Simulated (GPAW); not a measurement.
Consider KF (Carobbiite, Fm-3m).

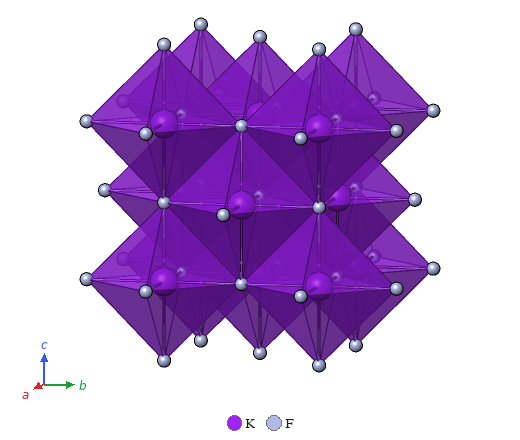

The structure (potassium purple, fluorine light blue). Some periodic images of atoms are drawn too.

```xyz
2
Lattice="0.0000 2.6719 2.6719 2.6719 0.0000 2.6719 2.6719 2.6719 0.0000" Properties=species:S:1:pos:R:3 pbc="T T T"
K     0.0000    0.0000    0.0000
F     2.6719    2.6719    2.6719
```

Absorber: atom 2, with 6 K at 2.67 Å (octahedral, site symmetry m-3m). Method: GPAW, PBE, full core hole (charged cell), 12-atom cell with 6.5 Å between holes, 4×4×4 k points, dipole transitions, Gaussian full width 0.9 eV up to 4 eV, rising linearly to 3.5 eV at 25 eV.

Question: Predict the near-edge structure at the F K edge.

Main maxima up to 24 eV above the zero (height): 2.8 eV (3.18), 5.7 eV (1.61), 11.5 eV (0.76) and 18.1 eV (1.95). A K edge sees empty p states on the absorber. The total-energy difference plus the lowest empty eigenvalue puts the zero at 694.43 eV. One term is added: -9.97 eV, since the hole is spin-paired here and a spin-polarised one costs that much less in the free atom (computed apart). The photon energy is then 684.46 eV. The functional and the charged cell's background leave an error of a few eV in such absolute values.

The F K spectrum (energy from the lowest empty level; intensity scaled to a mean of 1 over the first 20 eV):

```csv
E (eV),intensity
-2.0,0.00
-0.5,0.00
1.0,0.08
2.5,2.78
4.0,0.66
5.5,1.55
7.0,1.19
8.5,0.55
10.0,0.57
11.5,0.76
13.0,0.48
14.5,0.55
16.0,1.13
17.5,1.83
19.0,1.69
20.5,0.84
22.0,0.53
23.5,0.58
25.0,0.82
26.5,0.96
28.0,0.90
29.5,0.73
```

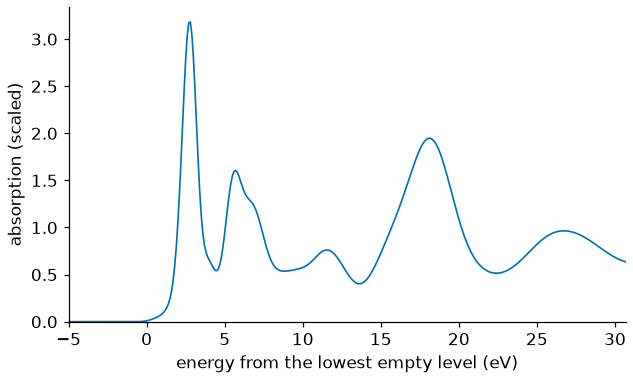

The F K edge.

The mesh is coarse (0.29 Å⁻¹ between points), so small maxima may be mesh ripples. Lifetime broadening is put in by hand, and intensities beyond about 20 eV depend on it and on the partial waves; weight that the partial waves miss at high energy is lost. The structure is a published determination, not relaxed.

What the underlying runs cost (GPAW, PBE, KF, cutoff 500 eV), all on 4 MPI ranks of Arm Neoverse V2, shared host:

| run | atoms | k-mesh | spectrum's k-mesh | empty bands | core hole | wall time |
| --- | --- | --- | --- | --- | --- | --- |
| SCF | 2 | 8×8×8 | – | – | – | 4.3 s |
| core-level spectrum | 12 | 4×3×4 | 4×4×4 | 139 | FCH | 3.7 min |

[Banner, clock and machine lines of the logs are left out without a mark of their own.]

[Logs are printed without paths, hosts, clocks, repeated set-up lines and the standing remarks that a program may print on its own settings, such as how far it seeks lower states.]

[Hosts, paths, dates, database ids (printed as entryN), source tags and the programs' standing remarks are cut or masked in the printed files.]

[Lists of maxima count a maximum above −3 eV only where it reaches 4 % of the highest in the window and stands out from its surroundings by 2 % of it (1.5 % where it reaches 55 %); shoulders and weaker maxima are passed over, and of the rest the first, up to two pre-edge ones and the few strongest are named.]
